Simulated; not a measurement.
**Single-point calculation, with input and output: W15PSe32 (part 1 of 2)**

- system: W15PSe32 (defect cell, 48 atoms in the cell)
- method: DFT PBE, scalar-relativistic, plane waves, PAW, spin-polarised

The structure derives from a Materials Project entry.

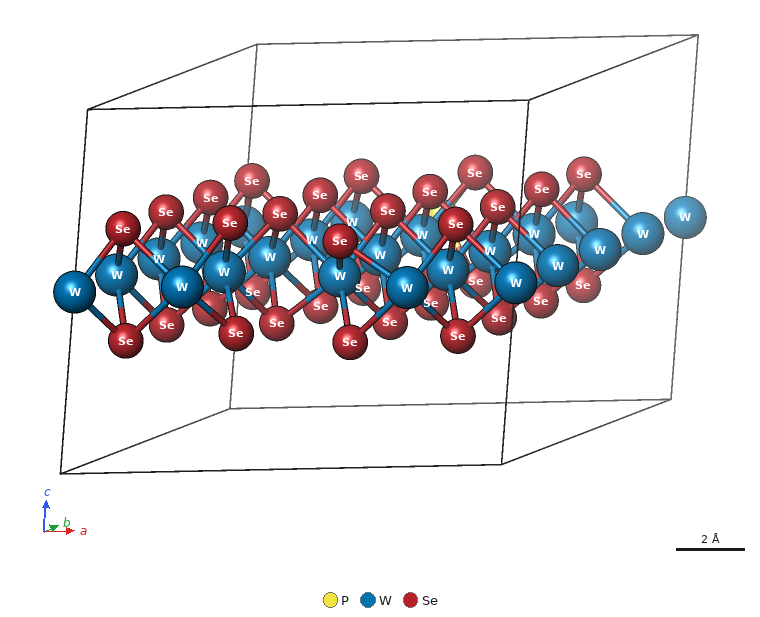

The structure (ball-and-stick view of the cell of the calculation, with the vacuum cut short, seen slightly off an axis). An atom can appear more than once, as a periodic image.

### Summary

```csv
quantity,value
outcome,converged
electrons treated,727
free energy,−331561.8561 eV
Fermi energy,1.925 eV
gap on the k-point mesh,0.21 eV
net moment of the cell,1.00 μB
integrated absolute moment,1.25 μB
largest force (length of the vector),0.042 eV/Å
hardware,"8 threads of Intel Xeon @ 2.50GHz (Skylake/Cascade Lake), 32 GiB of memory available, shared host"
wall time,48 s (CPU time 5.6 min)
peak memory,8.4 GiB
```

### Notes

Notes on the run: the state was not tested for a lower one. So coarse a mesh can miss the band edges, so the true gap of this method can be much smaller, or zero. Spin–orbit coupling is left out, which matters for W. The k-point mesh is coarse for a cell of this size, so the results may not be converged.

### Input
```yaml
crystal:
  lattice:
    - [-6.635875, 11.493672, 1.0e-06]
    - [6.635876, 11.493672, 2.0e-06]
    - [1.658969, 2.873418, -16.658142]
  atoms:
    - { symbol: P, position: [0.4626511055, -0.0361480012, 0.0150731219], spin: 0.01 }
    - { symbol: W, position: [0.5049620872, 0.2549567992, -0.0095224169], spin: 0.11 }
    - { symbol: W, position: [0.7550292076, 0.0024715609, -0.0052833537], spin: 0.02 }
    - { symbol: W, position: [0.0013330358, 0.0007879093, -0.0006290022], spin: 0.01 }
    - { symbol: W, position: [0.0003324839, 0.2502793622, 0.0008834997] }
    - { symbol: W, position: [0.0010594567, 0.4990472094, 0.0005681716], spin: 0.01 }
    - { symbol: W, position: [0.0014996602, 0.7500463119, -0.0002029448] }
    - { symbol: W, position: [0.2452841556, -0.0003733772, 0.0043705629], spin: 0.01 }
    - { symbol: W, position: [0.241822166, 0.2574385058, 0.0017091976], spin: 0.21 }
    - { symbol: W, position: [0.2511817666, 0.5011514797, -0.001188734], spin: 0.01 }
    - { symbol: W, position: [0.5013583078, 0.5019284912, -0.0007019572] }
    - { symbol: W, position: [0.5002521523, 0.7475281523, 0.0049830761], spin: 0.02 }
    - { symbol: W, position: [0.7508379084, 0.2523380086, -0.0029556291] }
    - { symbol: W, position: [0.7505767497, 0.5008539145, 0.0011923384], spin: 0.02 }
    - { symbol: W, position: [0.7567656029, 0.7444644558, 0.0032571105], spin: -0.01 }
    - { symbol: W, position: [0.2504921453, 0.7501850334, 0.001075504] }
    - { symbol: Se, position: [0.8379401877, 0.1107325237, 0.8954927719], spin: 0.01 }
    - { symbol: Se, position: [0.3342126195, 0.1103804441, 0.9083837043] }
    - { symbol: Se, position: [0.3311486068, 0.3603348486, 0.8973400187] }
    - { symbol: Se, position: [0.3339312025, 0.6109893489, 0.8989899307] }
    - { symbol: Se, position: [0.5905522674, 0.1208147846, 0.8873594441], spin: 0.13 }
    - { symbol: Se, position: [0.5859434169, 0.3671889519, 0.8945676874] }
    - { symbol: Se, position: [0.8349099254, 0.3612116383, 0.8990297079] }
    - { symbol: Se, position: [0.8346603357, 0.6082538359, 0.9005200376] }
    - { symbol: Se, position: [0.8354465024, 0.8567062464, 0.8990431306] }
    - { symbol: Se, position: [0.0853653572, 0.1086044383, 0.8998189995] }
    - { symbol: Se, position: [0.081167103, 0.3603838613, 0.8989485551] }
    - { symbol: Se, position: [0.0839125221, 0.6088695533, 0.899047743] }
    - { symbol: Se, position: [0.0855805949, 0.8578351565, 0.8991474283] }
    - { symbol: Se, position: [0.3349488619, 0.8593019161, 0.9023040208] }
    - { symbol: Se, position: [0.5838019605, 0.6134028384, 0.9003128028] }
    - { symbol: Se, position: [0.5879722789, 0.8638990038, 0.9098874259], spin: 0.02 }
    - { symbol: Se, position: [0.8325007447, 0.0605350844, 0.0978546837] }
    - { symbol: Se, position: [0.3181143578, 0.0678365963, 0.1080913415] }
    - { symbol: Se, position: [0.3400546918, 0.3067998546, 0.0964262527], spin: 0.01 }
    - { symbol: Se, position: [0.3345604113, 0.5573202184, 0.1004532301] }
    - { symbol: Se, position: [0.5761198516, 0.0531397367, 0.0736162036], spin: 0.01 }
    - { symbol: Se, position: [0.5845341963, 0.3065739326, 0.0973945688] }
    - { symbol: Se, position: [0.8324004307, 0.3078723534, 0.1003775286] }
    - { symbol: Se, position: [0.8372949928, 0.5543274799, 0.1030256098] }
    - { symbol: Se, position: [0.8342140529, 0.8131136876, 0.099824913] }
    - { symbol: Se, position: [0.0789840999, 0.05857336, 0.103057987] }
    - { symbol: Se, position: [0.0795475545, 0.3107818004, 0.1032797261] }
    - { symbol: Se, position: [0.0856165097, 0.5580655141, 0.1004009727] }
    - { symbol: Se, position: [0.0833269343, 0.8084914293, 0.1008981313] }
    - { symbol: Se, position: [0.3320269498, 0.8058503157, 0.105263146] }
    - { symbol: Se, position: [0.5842199441, 0.5552507402, 0.1029227688] }
    - { symbol: Se, position: [0.5941939404, 0.7943542696, 0.108897814] }
magnetization:
  spin_polarized: true
basis:
  ecutwfc: 420
  fft_grid_basis: typed
kpoints:
  mp_grid: { grid: [1, 1, 1] }
hamiltonian:
  xc: pbe
  pseudopotentials: { kind: paw }
scf:
  occupations: { method: gaussian, width: 0.05 }
  n_extra_bands: 18
output:
  forces: true
  stress: false
  eigenvalues: true
  bader: false
  write_density: false
  volumetric_format: npy
  populations: true
  band_densities:
    - { e_range: [-0.71, -0.1] }
    - { e_range: [0.1, 0.71] }
    - { e_range: [0.08, 0.14] }
    - { e_range: [-0.2, -0.08] }
    - { e_range: [-0.87, -0.36] }
    - { e_range: [0.75, 0.86] }
  dos:
    e_range: [-30, 8]
    de: 0.02
    method: { smearing: { sigma: 0.03, scheme: gaussian } }
    projected: { site_lists: { P: [P], Se: [Se], W: [W] } }
checkpoint:
  read: start.run
  write: ck
  compress: false
  write_wavefunctions: false
  write_every: 100000
```

Launch command:
```bash
dft run input.yaml --threads 8 --pin off --max-ram 16384MiB --backend cpu --events-out ev --progress --plain --runs-dir out
```

### Output
```
Warning: the band count 382 (scf.n_extra_bands) hosts the net moment |M| = 0.6000 μB (N_el = 727) but caps the reachable moment at 2·n_bands − N_el = 37.0000 μB, below the 437 bands that the automatic rule leaves for it — a moment growing past the seed, or the majority channel's smearing tail, pins there with fewer empty majority states than that count leaves; raise or omit scf.n_extra_bands unless the cap is intended
Warning: checkpoint.read: spin seed differs: saved 4cba180f47c8…, current 9c30950b52f7…; the loaded state replaces the seed-built initial guess (but the starting_ns of a DFT+U solve that opens without the state's occupation matrices), so the run may converge into the producing seed's basin, or, where the symmetry group that follows from this deck's starting moments and starting_ns does not hold the saved magnetisation, lose that magnetisation at its first build. Where atoms have moved since the state was saved, this difference can also decide whether moments are moved with them. A self-consistent run of this deck without the state starts from its starting moments and, under a DFT+U term, its starting_ns
scf.n_extra_bands = 18 over 364 filled bands (N_el = 727.0): the run solves 382 bands
Engine: dft, x86_64-unknown-linux-gnu
Pseudopotentials: kind: paw
Pseudopotential: P, paw, valence charge 5, recommended cutoff 420 eV (normal), P.paw
Pseudopotential: W, paw, valence charge 14, recommended cutoff 420 eV (normal), W.paw
Pseudopotential: Se, paw, valence charge 16, recommended cutoff 420 eV (normal), Se.paw
Functional definition: PBE
  parameter kappa = 0.804
  parameter beta = 0.06672455060314922
  exchange = pbe_x(kappa = kappa, mu = beta*pi^2/3)
  correlation = pbe_c(beta = beta)
Crystal: 48 atoms, lattice volume = 2541.052 Å³
Basis set: ecut = 420 eV, 49711 PW (Γ), exchange–correlation on 180×180×240 points (8 copies of the dense FFT grid, shifted against one another)
Bands: 382, of which v1, the nominal top of the filled ones, is band 364 counted from 1 (363 counted from 0)
Symmetry: 1 space group operations
Space group: P1 (ITA 1), of the structure as read, at distance tolerance 1.4e-4 Å
Magnetic group: BNS 1.1 (UNI 1), of the structure as read, at distance tolerance 1.4e-4 Å
k-points: 1
Non-local potential: P, projectors of the file, l = 0: 2, l = 1: 2, l = 2: 2
Non-local potential: W, projectors of the file, l = 0: 3, l = 1: 2, l = 2: 2, l = 3: 1
Non-local potential: Se, projectors of the file, l = 0: 2, l = 1: 2, l = 2: 3, l = 3: 1
PAW form: soft (Blöchl's): semilocal exchange-correlation on the pseudo side does not see the compensation charge
PAW one-centre angular grid: P, 110 points (default); XC on 64 Gauss nodes
PAW one-centre angular grid: W, 590 points (default); XC on 64 Gauss nodes
PAW one-centre angular grid: Se, 590 points (default); XC on 64 Gauss nodes
Initial density: read from a saved state, or passed on in memory by an earlier SCF of this step, an earlier step, the calling program or the single point that the run made first
Stability of the state it starts from, as read at its close in the collinear treatment: not read negative (Ritz values of 1 − χ₀K, real part plus size of imaginary part, from 0.99 to 1.4, by its mixing steps under no symmetry); its run was given moments
Starting moments: Σ|m| = 0.62 μB on 16 of 48 sites; this step starts from the density that it was given
Initial wavefunctions: pseudopotential atomic-orbital guess
Functional: x = pbe(κ = 0.804, μ = 0.2195149727645171), c = pbe(β = 0.06672455060314922)
iter 1 solved again at ethr=2.81e-7 eV; its pass at ethr=3.10e-3 eV (dr2=2.04e-3 eV) is discarded
```
